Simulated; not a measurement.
**PdSiH₃+ (singlet): one geometry, many settings at distance Si2–H3 = 1.594 Å**

Aim: run PdSiH₃+ (singlet) at one geometry under a spread of methods and options, and see what each costs and gives.

Computed with an electronic-structure code, Gaussian basis. Level: the settings change from run to run.

19 further runs of the same task are left out: 3 for a mislabelled method, 9 that didn't finish, 7 set aside as unsound or not needed.

## Step 1: What is computed

The geometry derives from a PBE0/def2-TZVP stationary point (not a proven minimum). One bond is set to the value named and the two fragments are kept rigid. No spin-orbit coupling is included. Elements past krypton take def2 core potentials.

5 atoms, charge 1, spin multiplicity 1.

Atoms are counted from 1 here; the program's logs count them from 0.

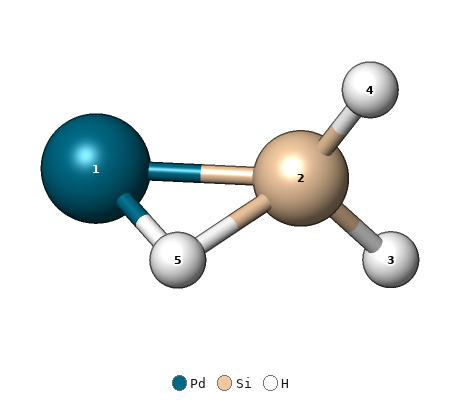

The structure; palladium blue, silicon light orange, hydrogen white; atoms are numbered from 1 in the order of the file.

## Step 2: CCSD on RHF/def2-SVP

in.yaml

```yaml
crystal:
  periodic: [false, false, false]
  atoms:
    - {symbol: Pd, position_ang: [-0.008355, 0.000717, 0.496238]}
    - {symbol: Si, position_ang: [-0.002798, 0.000717, -1.681384]}
    - {symbol: H, position_ang: [-0.162656, -1.334323, -2.537509]}
    - {symbol: H, position_ang: [-0.150941, 1.237926, -2.474772]}
    - {symbol: H, position_ang: [1.273749, 0.000717, -0.530805]}
basis:
  gaussian: {orbitals: def2-SVP}
total_charge: 1
magnetization: {spin_polarized: false}
correlation: {method: ccsd, electrons: outside_noble_gas}
scf: {lower_state_search: off}
```

The run is started by

```sh
$ dft run in.yaml --threads 1 --pin off --events-out ev --progress --plain --max-ram 2393MiB
```

The log of the run (excerpt; [...] marks lines left out):

```text
Functional definition: HF
  name "HF"
  cite "Fock, Z. Phys. 61, 126 (1930) doi:10.1007/BF01340294"
  parent pbe
[...]
654 factors; integrals over basis functions are off by at most 1.3e-3 eV
[...]
mean field -11355.27615376 eV, -417.2987017679 hartree, gradient 1.5e-6 eV, S^2 0.000000; 0 other end points of the search recorded, 0 dependent functions left out
9 core orbitals not correlated: weight in the atoms' cores, before any rotation towards them, 1.000 or more for the frozen orbitals, at most 0.000 for the correlated occupied ones
reference -11355.27615376 eV, -417.2987017679 hartree; 8, 8 occupied and 47, 47 virtual orbitals, 654 factors
second order -9.77207057 eV of doubles, -0.00000000 eV of singles
cycle   1  -9.51074405 eV  change    2.6e-1 eV  update   1.1e-1
[...]
cycle  15  -9.94198864 eV  change    5.9e-6 eV  update   9.0e-6
Total energy: -11365.21814240 eV, -417.6640631115 hartree
Checks for a lower state left out: stability, starts, cluster_reference, orbital_swaps, neighbouring_geometries, increment
```

Wall time 1.3 s (1 thread of Intel Xeon Platinum 8488C, shared host).

From the report: correlation -9.9420 eV; T1 0.021; largest double amplitude 0.04.

## Step 3: CCSD/def2-mTZVP

Changes to in.yaml since step 2:

```diff
@@ -9,5 +9,6 @@
 basis:
-  gaussian: {orbitals: def2-SVP}
+  gaussian: {orbitals: def2-mTZVP}
 total_charge: 1
-magnetization: {spin_polarized: false}
+magnetization: {spin_polarized: true, initial_magnetization: 0}
+hamiltonian: {xc: {name: PBE}}
 correlation: {method: ccsd, electrons: outside_noble_gas}
```

Same command.

The log of the run (excerpt; [...] marks lines left out):

```text
Functional definition: PBE
  name "PBE"
  cite "Perdew, Burke & Ernzerhof, Phys. Rev. Lett. 77, 3865 (1996) doi:10.1103/PhysRevLett.77.3865"
  parent pbe
[...]
672 factors; integrals over basis functions are off by at most 6.1e-4 eV
[...]
mean field -11394.93802381 eV, -418.7562486086 hartree, gradient 2.0e-6 eV, S^2 0.000000; 0 other end points of the search recorded, 0 dependent functions left out
9 core orbitals not correlated: weight in the atoms' cores, before any rotation towards them, 1.000 or more for the frozen orbitals, at most 0.000 for the correlated occupied ones
reference -11357.45257345 eV, -417.3786837165 hartree; 8, 8 occupied and 47, 47 virtual orbitals, 672 factors
second order -7.16908028 eV of doubles, -0.61439396 eV of singles
cycle   1  -6.61605328 eV  change     1.1e0 eV  update   2.0e-1
[...]
cycle  15  -7.32978575 eV  change   -1.5e-6 eV  update   7.3e-6
Total energy: -11364.78235920 eV, -417.6480483745 hartree
Checks for a lower state left out: stability, starts, cluster_reference, orbital_swaps, neighbouring_geometries, increment
```

Wall time 4.1 s (1 thread of Intel Xeon Platinum 8488C, shared host).

From the report: ⟨S²⟩ of the determinant 0.000 (pure singlet: 0.00); correlation -7.3298 eV; T1 0.022; largest double amplitude 0.05. The orbitals are Kohn-Sham ones, so correlation energy and T1 don't compare with those on Hartree-Fock orbitals.

## Step 4: BCCD on RHF/def2-SVP

Changes to in.yaml since step 3:

```diff
@@ -9,7 +9,5 @@
 basis:
-  gaussian: {orbitals: def2-mTZVP}
+  gaussian: {orbitals: def2-SVP}
 total_charge: 1
-magnetization: {spin_polarized: true, initial_magnetization: 0}
-hamiltonian: {xc: {name: PBE}}
-correlation: {method: ccsd, electrons: outside_noble_gas}
-scf: {lower_state_search: off}
+magnetization: {spin_polarized: false}
+correlation: {method: bccd, electrons: outside_noble_gas}
```

The command is unchanged.

The log of the run (excerpt; [...] marks lines left out):

```text
Functional definition: HF
  name "HF"
  cite "Fock, Z. Phys. 61, 126 (1930) doi:10.1007/BF01340294"
  parent pbe
[...]
654 factors; integrals over basis functions are off by at most 1.3e-3 eV
[...]
mean field -11355.27615376 eV, -417.2987017679 hartree, gradient 1.5e-6 eV, S^2 0.000000; 1 other end points of the search recorded, 0 dependent functions left out; unrestricted orbitals would lower it
9 core orbitals not correlated: weight in the atoms' cores, before any rotation towards them, 1.000 or more for the frozen orbitals, at most 0.000 for the correlated occupied ones
reference -11355.27615376 eV, -417.2987017679 hartree; 8, 8 occupied and 47, 47 virtual orbitals, 654 factors
second order -9.77207057 eV of doubles, -0.00000000 eV of singles
cycle   1  -9.46960488 eV  change    3.0e-1 eV  update   1.1e-1
[...]
cycle  15  -9.90120398 eV  change   -6.6e-6 eV  update   8.4e-6
Total energy: -11365.17735774 eV, -417.6625643030 hartree
```

It took 2.5 s on 1 thread of Intel Xeon Platinum 8488C, shared host.

From the report: correlation -9.9012 eV; largest double amplitude 0.04.

## Step 5: BCCD(T) on RHF/def2-SVP

Changes to in.yaml since step 4:

```diff
@@ -12,2 +12,3 @@
 magnetization: {spin_polarized: false}
-correlation: {method: bccd, electrons: outside_noble_gas}
+correlation: {method: bccd_t, electrons: valence}
+output: {forces: true}
```

Same command.

The log of the run (excerpt; [...] marks lines left out):

```text
Functional definition: HF
  name "HF"
  cite "Fock, Z. Phys. 61, 126 (1930) doi:10.1007/BF01340294"
  parent pbe
[...]
654 factors; integrals over basis functions are off by at most 1.3e-3 eV
[...]
mean field -11355.27615376 eV, -417.2987017679 hartree, gradient 1.5e-6 eV, S^2 0.000000; 1 other end points of the search recorded, 0 dependent functions left out; unrestricted orbitals would lower it
5 core orbitals not correlated: weight in the atoms' cores, before any rotation towards them, 1.000 or more for the frozen orbitals, at most 0.000 for the correlated occupied ones
reference -11355.27615376 eV, -417.2987017679 hartree; 12, 12 occupied and 47, 47 virtual orbitals, 654 factors
second order -12.97172968 eV of doubles, -0.00000000 eV of singles
cycle   1  -12.03647432 eV  change    9.4e-1 eV  update   1.5e-1
[...]
cycle  19  -12.78010342 eV  change   -1.2e-6 eV  update   1.5e-6
perturbative correction -0.63026424 eV, -0.0231617835 hartree
[...]
Total energy: -11368.68652141 eV, -417.7915236893 hartree
Atom 0 at    -0.008355     0.000717     0.496238 Å, force     0.183108    -0.015317     0.265581 eV/Å
Atom 1 at    -0.002798     0.000717    -1.681384 Å, force    -0.254050    -1.436340    -1.302224 eV/Å
Atom 2 at    -0.162656    -1.334323    -2.537509 Å, force     0.219529     1.524191     0.958879 eV/Å
Atom 3 at    -0.150941     1.237926    -2.474772 Å, force     0.051463    -0.074930     0.003310 eV/Å
Atom 4 at     1.273749     0.000717    -0.530805 Å, force    -0.200051     0.002396     0.074454 eV/Å
Dipole moment:    -0.112086     0.006713    -0.405053 e Å
```

Wall time 13 s (1 thread of Intel Xeon Platinum 8488C, shared host); peak memory 0.31 GiB.

From the report: correlation -13.4104 eV; largest double amplitude 0.05.

## Step 6: CCSD(T) on UHF/def2-SVP

Changes to in.yaml since step 5:

```diff
@@ -11,4 +11,4 @@
 total_charge: 1
-magnetization: {spin_polarized: false}
-correlation: {method: bccd_t, electrons: valence}
-output: {forces: true}
+magnetization: {spin_polarized: true, initial_magnetization: 0}
+correlation: {method: ccsd_t, electrons: outside_noble_gas}
+accuracy: high
```

Launched as before.

The log of the run (excerpt; [...] marks lines left out):

```text
Functional definition: HF
  name "HF"
  cite "Fock, Z. Phys. 61, 126 (1930) doi:10.1007/BF01340294"
  parent pbe
[...]
1373 factors; integrals over basis functions are off by at most 3.8e-9 eV
[...]
mean field -11355.34378635 eV, -417.3011872199 hartree, gradient 3.1e-8 eV, S^2 0.350030; 14 other end points of the search recorded, 0 dependent functions left out
determinant -11355.34378635 eV, -417.3011872199 hartree, with singles and doubles -11365.16969796 eV, -417.6622828111 hartree
determinant -11354.38963937 eV, -417.2661229650 hartree, with singles and doubles -11363.36665350 eV, -417.5960221495 hartree
determinant -11354.14773370 eV, -417.2572330956 hartree, with singles and doubles -11362.97770277 eV, -417.5817284739 hartree
determinant -11353.78665601 eV, -417.2439637352 hartree, with singles and doubles -11362.65272998 eV, -417.5697859440 hartree
determinant -11353.69636006 eV, -417.2406454203 hartree, with singles and doubles -11362.54354285 eV, -417.5657733910 hartree
determinant -11355.27627590 eV, -417.2987062564 hartree, with singles and doubles -11365.21682585 eV, -417.6640147292 hartree
9 core orbitals not correlated: weight in the atoms' cores, before any rotation towards them, 1.000 or more for the frozen orbitals, at most 0.000 for the correlated occupied ones
reference -11355.34378635 eV, -417.3011872199 hartree; 8, 8 occupied and 47, 47 virtual orbitals, 1373 factors
second order -9.15704911 eV of doubles, -0.00000000 eV of singles
cycle   1  -9.83287088 eV  change   -7.0e-3 eV  update   8.5e-3
[...]
cycle  30  -9.85908610 eV  change  -4.7e-10 eV  update  7.7e-10
perturbative correction -0.38508794 eV, -0.0141517208 hartree
Total energy: -11365.58796039 eV, -417.6776536723 hartree
```

Run time: 45 s. Hardware: 1 thread of Intel Xeon Platinum 8488C, shared host; peak memory 0.4 GiB.

From the report: ⟨S²⟩ of the determinant 0.350 (pure singlet: 0.00); correlation -10.2442 eV; T1 0.061; largest double amplitude 0.04.

## Step 7: All runs side by side

```tsv
level	correlated	functions	energy (eV)	time
CCSD on RHF/def2-SVP	outside noble gas	64	-11365.2181	1.3 s
CCSD/def2-mTZVP (on PBE orbitals)	outside noble gas	64	-11364.7824	4.1 s
BCCD on RHF/def2-SVP	outside noble gas	64	-11365.1774	2.5 s
BCCD(T) on RHF/def2-SVP	valence	64	-11368.6865	13 s
CCSD(T) on UHF/def2-SVP	outside noble gas	64	-11365.5880	45 s
```

## Step 8: Summary of results

| quantity | value |
| --- | --- |
| runs | 5 |
| quickest | CCSD on RHF/def2-SVP, 1.3 s |
| slowest | CCSD(T) on UHF/def2-SVP, 45 s |

Total energies in different bases, with other cores or another treatment of relativity can't be set against each other. CCSD(T) on UHF/def2-SVP took 35 times as long as CCSD on RHF/def2-SVP; the jobs differ in more than the method.
